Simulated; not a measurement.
TiCd: single-point calculation

TiCd (P4/nmm, 4 atoms in the cell), computed with DFT, RPBE, plane waves, PAW, no spin polarisation.

The structure derives from an entry of the Crystallography Open Database. Figures and captions count atoms from 1; the log counts them from 0 in places.

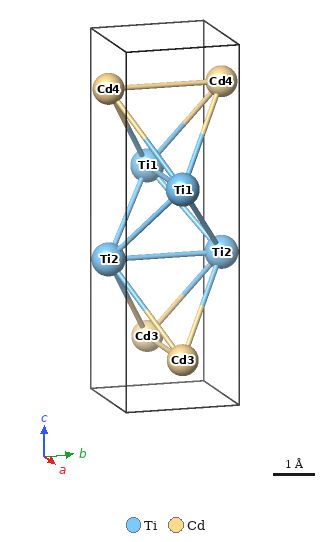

Figure 1. The structure (ball-and-stick view of the cell of the calculation, seen slightly off an axis; atoms are numbered from 1 in the order of the input). An atom can appear more than once, as a periodic image.

## Input
```yaml
crystal:
  lattice:
    - [2.8936021085, 0.0, 0.0]
    - [0.0, 2.8936021085, 0.0]
    - [0.0, 0.0, 9.0184644424]
  atoms:
    - { symbol: Ti, position: [0.0, 0.5, 0.6083454754] }
    - { symbol: Ti, position: [0.5, 0.0, 0.3916545246] }
    - { symbol: Cd, position: [0.0, 0.5, 0.1349658454] }
    - { symbol: Cd, position: [0.5, 0.0, 0.8650341546] }
basis:
  ecutwfc: 420
  ecutrho_ratio: 4
kpoints:
  mp_grid: { grid: [12, 12, 4] }
hamiltonian:
  xc: rpbe
scf:
  occupations: { method: gaussian, width: 0.05 }
output:
  forces: true
  stress: true
```

Hardware: 4 threads of Arm Neoverse V1, 24 GiB of memory available, shared host.

Launched with:
```bash
dft run input.yaml --threads 4 --pin off --max-ram 9216MiB --backend cpu --events-out ev --progress --plain --runs-dir out
```

## Log
```
Engine: dft, aarch64-unknown-linux-gnu
Pseudopotentials: kind: paw
Pseudopotential: Ti, paw, valence charge 12, recommended cutoff 420 eV (normal), Ti.paw
Pseudopotential: Cd, paw, valence charge 20, recommended cutoff 420 eV (normal), Cd.paw
Functional definition: RPBE
  parameter kappa = 0.804
  parameter beta = 0.06672455060314922
  exchange = rpbe_x(kappa = kappa, mu = beta*pi^2/3)
  correlation = pbe_c(beta = beta)
Crystal: 4 atoms, lattice volume = 75.511 Å³
Basis set: ecut = 420 eV, 1467 PW (Γ), exchange–correlation on 40×40×128 points (8 copies of the dense FFT grid, shifted against one another)
Bands: 37, of which v1, the nominal top of the filled ones, is band 32 counted from 1 (31 counted from 0)
Symmetry: 16 space group operations
Space group: P4/nmm (ITA 129), of the structure as read, at distance tolerance 4.2e-5 Å
k-points: 84 of 576
Non-local potential: Ti, projectors of the file, l = 0: 3, l = 1: 2, l = 2: 3, l = 3: 1
Non-local potential: Cd, projectors of the file, l = 0: 3, l = 1: 2, l = 2: 2, l = 3: 1
PAW form: soft (Blöchl's): semilocal exchange-correlation on the pseudo side does not see the compensation charge
PAW frozen core: Ti, regenerated for the run's functional, and the local potential with it (the file was generated under x = pbe(κ = 0.804, μ = 0.2195149727645171), c = pbe(β = 0.06672455060314922))
PAW frozen core: Cd, regenerated for the run's functional, and the local potential with it (the file was generated under x = pbe(κ = 0.804, μ = 0.2195149727645171), c = pbe(β = 0.06672455060314922))
PAW one-centre angular grid: Ti, 590 points (default); XC on 64 Gauss nodes
PAW one-centre angular grid: Cd, 590 points (default); XC on 64 Gauss nodes
Initial density: superposition of atomic densities (neutral atoms: chi_scale 0, normalization atom), corrected by the library's trained network
Initial wavefunctions: pseudopotential atomic-orbital guess
Functional: x = rpbe, c = pbe(β = 0.06672455060314922)
SCF iter   1: F=—  HF=-21533.603092 eV  |F-HF|=—  |Δ(HF+E_count)|=         —  Δρ=5.16e-3  dr2=2.23e-2  ethr=1.77e-3  ⟨swp⟩=4.4  Hψ=9674  notcnv=0
preconditioner: auto → Kerker (q_TF=auto, 2.654 Å⁻¹)  [metal: Δε(μ)=0.029 eV  Ē_g=7.585 eV  σ=0.050 eV  W_gap=0.31  n_scr=26 (ndim 8)  ℏωp=24.2 eV  f_vac=0.000  D(μ)=2.08/eV (n_scr^D=10)]
SCF iter   2: F=—  HF=-21533.603788 eV  |F-HF|=—  |Δ(HF+E_count)|=   6.97e-4  Δρ=2.88e-3  dr2=7.35e-3  ethr=3.48e-5  ⟨swp⟩=2.0  Hψ=4186  notcnv=0  defer=37
SCF iter   3: F=—  HF=-21533.604083 eV  |F-HF|=—  |Δ(HF+E_count)|=   2.95e-4  Δρ=6.06e-4  dr2=5.23e-4  ethr=1.15e-5  ⟨swp⟩=2.0  Hψ=3435  notcnv=0  defer=37
SCF iter   4: F=—  HF=-21533.604046 eV  |F-HF|=—  |Δ(HF+E_count)|=   3.72e-5  Δρ=1.48e-4  dr2=2.18e-5  ethr=8.18e-7  ⟨swp⟩=2.0  Hψ=3530  notcnv=0  defer=37
SCF iter   5: F=—  HF=-21533.603961 eV  |F-HF|=—  |Δ(HF+E_count)|=   8.49e-5  Δρ=3.96e-5  dr2=2.62e-6  ethr=3.41e-8  ⟨swp⟩=2.3  Hψ=4457  notcnv=0  defer=37
SCF iter   6: F=—  HF=-21533.603962 eV  |F-HF|=—  |Δ(HF+E_count)|=   1.37e-7  Δρ=1.15e-5  dr2=3.67e-7  ethr=4.10e-9  ⟨swp⟩=1.8  Hψ=3219  notcnv=0  defer=37
SCF iter   7: F=-21533.603962 eV  HF=-21533.603962 eV  |F-HF|=4.77e-9  |Δ(HF+E_count)|=  7.20e-10  Δρ=2.85e-6  dr2=1.04e-8  ethr=1.56e-10  ⟨swp⟩=3.8  Hψ=8608  notcnv=0
SCF 1 converged in 7 iterations: F = -21533.603962 eV  dr2 = 1.04e-8
  greatest PAW one-centre occupation: 1.000 electrons in one spin orbital (limit 2), on the Cd atom at site 3 (counted from 0), in its partial waves of l = 0
```

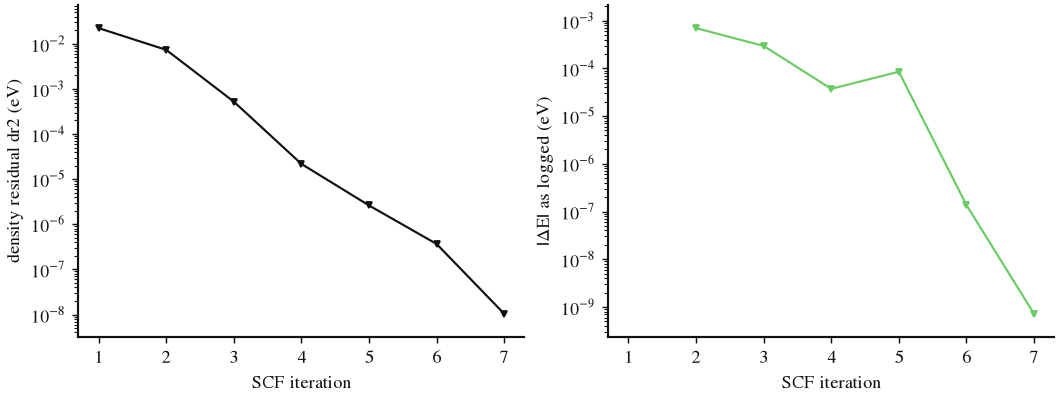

Figure 2. Convergence of the self-consistent field: density residual dr2 and size of the energy change against the SCF iteration. The residual falls at every step.

```
SCF converged after 7 iterations
Free energy (F): -21533.603962 eV
Harris-Foulkes:  -21533.603962 eV  (|F-HF|=4.77e-9)
Internal energy: -21533.601339 eV  (E = F + TS)
E sigma→0 (E₀):  -21533.602650 eV
Entropy (-TS):   -0.002622 eV (-0.656 meV/atom)
Fermi energy:    14.724543 eV
--- Per-component energies (eV) ---
  E_band       = -1071.178362
  E_kinetic    = 1554.035170
  E_local      = -7913.184224  (includes V_loc(G=0)·N_el)
  E_nonlocal   = 75.300168
  E_hartree    = 3657.975084
  E_xc         = -551.335312
  E_vxc        = -689.802034  (∫ρ·V_xc dr)
  E_paw        = -10282.202038  (= ΣΔE_a)
  E_vpaw       = -1413.481208  (= ΣTr[D̂ρ^β])
  E_aug_tail   = 0.000271  (compensation charges beyond the density's cutoff)
  E_ewald      = -8073.861559
  E_core_change = -0.328899  (= ΣΔE_core)
  E_smearing   = -0.002622  (= −TS)
  E_closure    = -0.000000  (closes the sum)
  Σ components = -21533.603962   (vs F -21533.603962, Δ=0.00e0)
--- Forces (eV/Å), atoms counted from 1 ---
  atom   1  Ti     0.00000000     0.00000000     0.02097645
  atom   2  Ti     0.00000000     0.00000000    -0.02097645
  atom   3  Cd     0.00000000     0.00000000    -0.02516408
  atom   4  Cd     0.00000000     0.00000000     0.02516408
  max |Σ_I F_I| component: 3.47e-18 eV/Å
--- Stress (GPa, compression-positive) ---
        4.405353       0.000000       0.000000
        0.000000       4.405353       0.000000
        0.000000       0.000000       4.495349
  P = ⅓ Tr σ = 4.4354 GPa (44.354 kbar)
```

## Key numbers

```csv
quantity,value
outcome,converged
space group (tolerance 0.01 Å),P4/nmm (129)
electrons treated,64
free energy,−21533.6040 eV
Fermi energy,14.725 eV
pressure,4.44 GPa
largest force (length of the vector),0.025 eV/Å
wall time,2.8 s (CPU time 10 s)
peak memory,0.49 GiB
```

## Remarks

Settings chosen away from the usual ones: hamiltonian.xc = "rpbe".
